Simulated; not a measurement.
# How the valence spectrum of Li₃Sb changes with photon energy

Li₃Sb in the cubic space group Fm3̄m, with a = 6.573 Å. Computed with r²SCAN (a plane-wave cutoff of 500 eV and 10 × 10 × 10 k-points); the density of states was taken on 12 × 12 × 12 k-points. Each shell's density of states is weighted with its atomic cross section and its angular factor (unpolarised light, analyser at 60°) and broadened (Gaussian of 0.35 eV, Lorentzian of 0.1 eV growing by 0.08 eV per eV of depth).

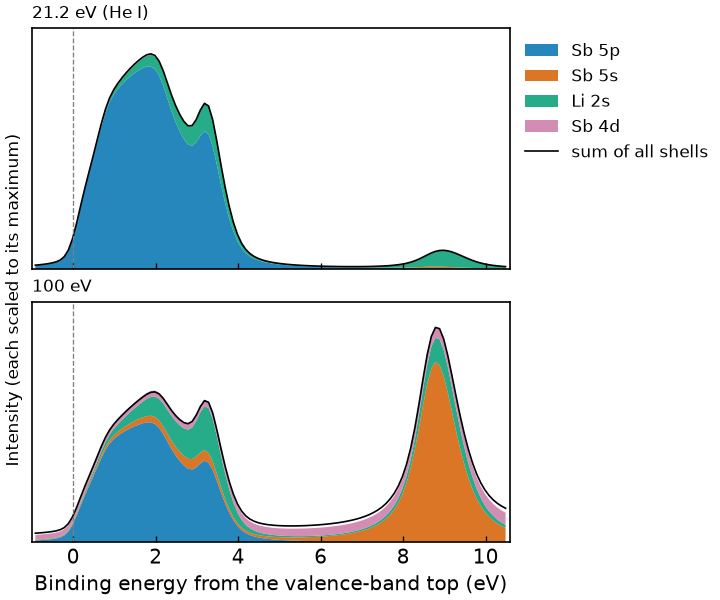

At 21.2 eV the plotted intensity is mainly Sb 5p (88 %) with Li 2s (11 %). At 100 eV the plotted intensity is a mix of Sb 5p (41 %), Sb 5s (34 %) and Li 2s (14 %). The share of Sb 5s grows the most on going to the higher photon energy. Another strong line lies outside the plot: Sb 4d at 28.5 eV (with 100 eV photons). Measured levels of such inner shells lie deeper. Spin–orbit coupling, left out here, splits the Sb 4d line. With the lifetime broadening chosen here, its tail reaches into the plot and counts in the shares.

Measured spectra hold satellites and a background too, and their peaks are shifted by self-energy effects. The run has no spin–orbit coupling, which matters for Sb.

Cost of the run (SCF, states at listed k-points, bands and DOS, r2SCAN, Li3Sb, 4 atoms, k-mesh 10×10×10, cutoff 500 eV, dense mesh 12×12×12): 6.6 s of wall time on 4 threads of Arm Neoverse V2, shared host.
